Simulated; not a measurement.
# CH₅BFGa: trial inputs and their diagnosis

3 inputs were typed for CH₅BFGa. Each is run as it stands; the log then has to tell whether the result can be used.

Computed with an electronic-structure code, Gaussian basis. Level: the settings change from run to run.

## (1) The geometry

The structure was relaxed beforehand with PBE0-D4 in a triple-zeta def2 set.

9 atoms, charge 0, spin multiplicity 1.

Atoms are counted from 1 here; the program's logs count them from 0.

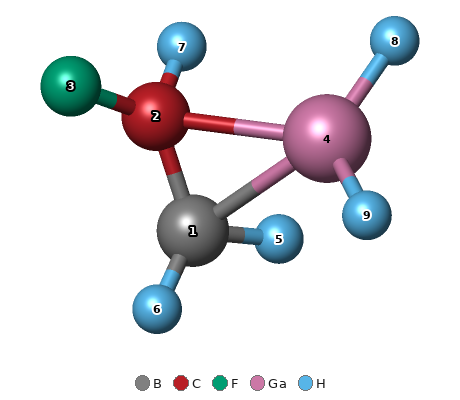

The structure; boron grey, carbon red, fluorine teal, gallium pink, hydrogen blue; atoms are numbered from 1 in the order of the file.

## (2) Attempt 1

File in.yaml:

```yaml
crystal:
  periodic: [false, false, false]
  atoms:
    - {symbol: B, position_ang: [-0.386258, 0.926609, 0.477319]}
    - {symbol: C, position_ang: [0.826842, 0.725695, -0.311256]}
    - {symbol: F, position_ang: [2.071871, 0.835751, 0.205240]}
    - {symbol: Ga, position_ang: [-0.328357, -1.206924, -0.106110]}
    - {symbol: H, position_ang: [-1.414618, 0.639956, -0.145904]}
    - {symbol: H, position_ang: [-0.448021, 1.166126, 1.640697]}
    - {symbol: H, position_ang: [0.884079, 0.630910, -1.395901]}
    - {symbol: H, position_ang: [-0.391020, -1.768579, -1.561218]}
    - {symbol: H, position_ang: [-0.725917, -1.995846, 1.180131]}
basis:
  gaussian: {orbitals: 6-31G}
magnetization: {spin_polarized: true, initial_magnetization: 1}
hamiltonian: {xc: {name: HF}}
correlation: {method: ccsd_t, electrons: all}
```

On the command line:

```sh
$ dft run in.yaml --threads 2 --pin off --events-out ev --progress --plain --max-ram 4352MiB
```

Log:

```text
Error: a molecule whose nuclei and cores have a total charge of 56 cannot have a net charge of 0 together with 1 unpaired electrons
```

It took 0.05 s on 2 threads of Arm Neoverse V1, shared host.

What is wrong: The program refused the input. The number of unpaired electrons doesn't fit the electron count. Cure: make charge and initial_magnetization agree: an even electron count takes an even number of unpaired electrons.

## (3) Attempt 2

File in.yaml:

```yaml
crystal:
  periodic: [true, true, true]
  atoms:
    - {symbol: B, position_ang: [-0.425691, 0.903543, 0.458361]}
    - {symbol: C, position_ang: [0.851568, 0.692255, -0.303982]}
    - {symbol: F, position_ang: [2.073725, 0.838572, 0.230940]}
    - {symbol: Ga, position_ang: [-0.356234, -1.176136, -0.087759]}
    - {symbol: H, position_ang: [-1.434990, 0.649009, -0.095463]}
    - {symbol: H, position_ang: [-0.445832, 1.140421, 1.648435]}
    - {symbol: H, position_ang: [0.867791, 0.617762, -1.378760]}
    - {symbol: H, position_ang: [-0.395882, -1.744289, -1.589612]}
    - {symbol: H, position_ang: [-0.690128, -2.027374, 1.174281]}
basis:
  gaussian: {orbitals: cc-pVTZ, point_charges: [{charge: -1.00, position_ang: [5.661, 0.263, 0.861]}]}
magnetization: {spin_polarized: true, initial_magnetization: 2}
hamiltonian: {xc: {name: CAM-B3LYP}}
scf: {lower_state_search: off}
```

Launched as before.

Log:

```text
Error: YAML parse error: error: line 2 column 3: crystal: missing field `lattice` (a structure is typed as `lattice` and `atoms`, a molecule's as `atoms` in Å alone, or read from a run's directory, `checkpoint`)
 --> <input>:2:3
  |
1 | crystal:
2 |   periodic: [true, true, true]
  |   ^ crystal: missing field `lattice` (a structure is typed as `lattice` and `atoms`, a molecule's as `atoms` in Å alone, or read from a run's directory, `checkpoint`)
3 |   atoms:
4 |     - {symbol: B, position_ang: [-0.425691, 0.903543, 0.458361]}
  |
```

It took 0.05 s on 2 threads of Arm Neoverse V1, shared host.

What is wrong: Refused before any calculation. The molecule is marked periodic without a cell. It also asks for charge 0 and multiplicity 3, another species or state than the molecule above. Its coordinates are also moved off the relaxed structure. Fix: set periodic to false, or give a lattice, and remove the point charge, and set charge and spin to those of the species named.

## (4) Attempt 3

File in.yaml:

```yaml
crystal:
  periodic: [false, false, false]
  atoms:
    - {symbol: B, position_ang: [-0.386258, 0.926609, 0.477319]}
    - {symbol: C, position_ang: [0.826842, 0.725695, -0.311256]}
    - {symbol: F, position_ang: [2.071871, 0.835751, 0.205240]}
    - {symbol: Ga, position_ang: [-0.328357, -1.206924, -0.106110]}
    - {symbol: H, position_ang: [-1.414618, 0.639956, -0.145904]}
    - {symbol: H, position_ang: [-0.448021, 1.166126, 1.640697]}
    - {symbol: H, position_ang: [0.884079, 0.630910, -1.395901]}
    - {symbol: H, position_ang: [-0.391020, -1.768579, -1.561218]}
    - {symbol: H, position_ang: [-0.725917, -1.995846, 1.180131]}
basis:
  gaussian: {orbitals: pcseg-2}
magnetization: {spin_polarized: true, initial_magnetization: 8}
hamiltonian: {xc: {name: HSE06}, dispersion: d3bj}
scf: {lower_state_search: off}
output: {forces: true}
```

Same command.

Log:

```text
Functional definition: HSE06
  name "HSE06"
  cite "Heyd, Scuseria & Ernzerhof, J. Chem. Phys. 118, 8207 (2003) doi:10.1063/1.1564060"
  cite "Krukau, Vydrov, Izmaylov & Scuseria, J. Chem. Phys. 125, 224106 (2006) doi:10.1063/1.2404663"
  cite "Heyd & Scuseria, J. Chem. Phys. 120, 7274 (2004) doi:10.1063/1.1668634"
  cite "Ernzerhof & Perdew, J. Chem. Phys. 109, 3313 (1998) doi:10.1063/1.476928"
  cite "Perdew, Burke & Ernzerhof, Phys. Rev. Lett. 77, 3865 (1996) doi:10.1103/PhysRevLett.77.3865"
  parent pbe
  parameter a = 0.25
  parameter omega = 0.11/bohr
  # The whole range is PBE's own exchange, as in plane waves. The composition of these papers is wPBEh.
  exchange = pbe_x - a*pbe_x_sr(omega) + a*exact_x_sr(omega)
  correlation = pbe_c
these checks for a lower state are left out or cut short: stability, starts, cluster_reference, orbital_swaps, neighbouring_geometries, increment
1157 factors; their error is unknown
85 factors; integrals over basis functions are off by at most 4.4e-7 eV
mean field evaluation 1: about -56828.6391 eV, gradient 6.5e1 eV
mean field evaluation 2: about -56732.6049 eV, gradient 1.3e2 eV
mean field evaluation 4: about -56835.9407 eV, gradient 4.6e1 eV
mean field evaluation 8: about -56853.0109 eV, gradient 1.4e0 eV
mean field evaluation 16: about -56853.3132 eV, gradient 4.3e-2 eV
mean field evaluation 32: about -56853.3132 eV, gradient 2.8e-5 eV
mean field -56853.31323982 eV, -2089.3207250037 hartree, gradient 9.9e-6 eV, S^2 20.010238; 0 other end points of the search recorded, 0 dependent functions left out
the calculation of the forces begins
reference -56853.31329810 eV, -2089.3207271452 hartree; 32, 24 occupied and 171, 179 virtual orbitals, 1157 factors
Total energy: -56853.41694371 eV, -2089.3245360513 hartree
Atom 0 at    -0.386258     0.926609     0.477319 Å, force    -0.008350     2.447885     2.187774 eV/Å
Atom 1 at     0.826842     0.725695    -0.311256 Å, force     2.725345     0.638637    -1.917154 eV/Å
Atom 2 at     2.071871     0.835751     0.205240 Å, force     3.006381     0.471422     0.586357 eV/Å
Atom 3 at    -0.328357    -1.206924    -0.106110 Å, force     0.102736    -0.153906     0.440191 eV/Å
Atom 4 at    -1.414618     0.639956    -0.145904 Å, force    -3.978530    -0.296700    -0.233278 eV/Å
Atom 5 at    -0.448021     1.166126     1.640697 Å, force    -0.935941     0.833819     1.459755 eV/Å
Atom 6 at     0.884079     0.630910    -1.395901 Å, force     0.367971     0.453253    -1.412593 eV/Å
Atom 7 at    -0.391020    -1.768579    -1.561218 Å, force     0.075038    -2.157083    -3.895188 eV/Å
Atom 8 at    -0.725917    -1.995846     1.180131 Å, force    -1.354650    -2.237326     2.784136 eV/Å
Dipole moment:    -0.015163     0.191737     0.038498 e Å
Checks for a lower state left out: stability, starts, cluster_reference, orbital_swaps, neighbouring_geometries, increment
```

It took 10 s on 2 threads of Arm Neoverse V1, shared host; peak memory 0.56 GiB.

Diagnosis: The run converged, but a converged run isn't a right one. The spin is set far too high for this molecule. It asks for 8 unpaired electrons; the ground state has 0. Its energy belongs to an excited spin state, not the ground state. Cure: set initial_magnetization back to that of the ground state.

## (5) How the tries ended

```
attempt              level      ended                                                            cause    time
      1      CCSD(T)/6-31G    refused  the number of unpaired electrons doesn't fit the electron count  0.05 s
      2  CAM-B3LYP/cc-pVTZ    refused                   the molecule is marked periodic without a cell  0.05 s
      3      HSE06/pcseg-2  converged                   the spin is set far too high for this molecule    10 s
```

2 refused, 1 converged. A refusal costs next to no computing time. The dangerous case is the input that converges on a wrong geometry, charge, spin, basis or grid: often only a look at the input shows it.
